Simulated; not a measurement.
# 1T-CdBr₂ bilayer: X-ray emission and the states behind it

1T-CdBr₂ bilayer, with a = 3.950 Å in the plane. Calculated with the PBEsol functional (a plane-wave cutoff of 420 eV and 12 × 12 × 1 k-points). Each emission line was made from the density of states around the emitting atom, broadened by 0.3 eV (Gaussian, full width) and by the core hole's lifetime, without transition matrix elements; energies count from the valence-band top, not from the core level.

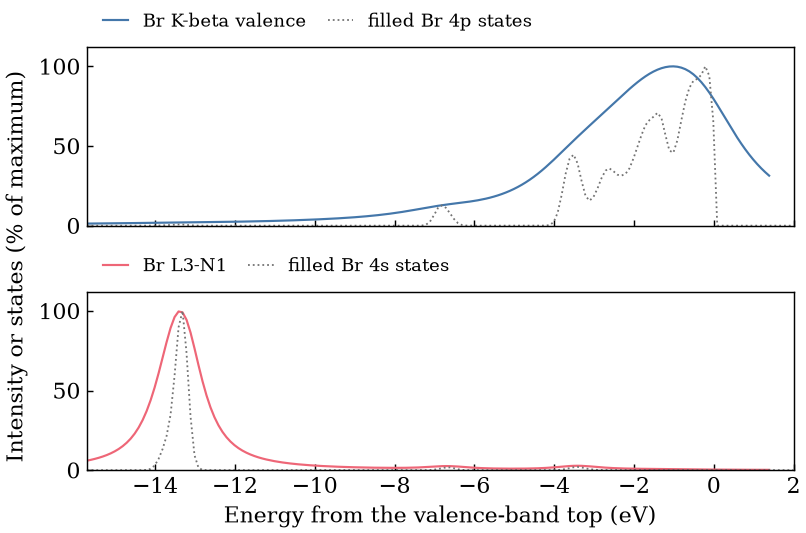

Maxima of at least 15 % of a line's height: Br K-beta valence at −1.0 eV; Br L3-N1 at −13.4 eV. Each line shows only some of the states around its own atom: Br K-beta valence the p states of Br; Br L3-N1 the s states of Br.

Cost of the run (SCF, states at listed k-points, fields at the nuclei and DOS, PBEsol, CdBr2, 6 atoms, k-mesh 12×12×1, cutoff 420 eV): 15 s of wall time on 4 threads of Arm Neoverse V1, shared host.
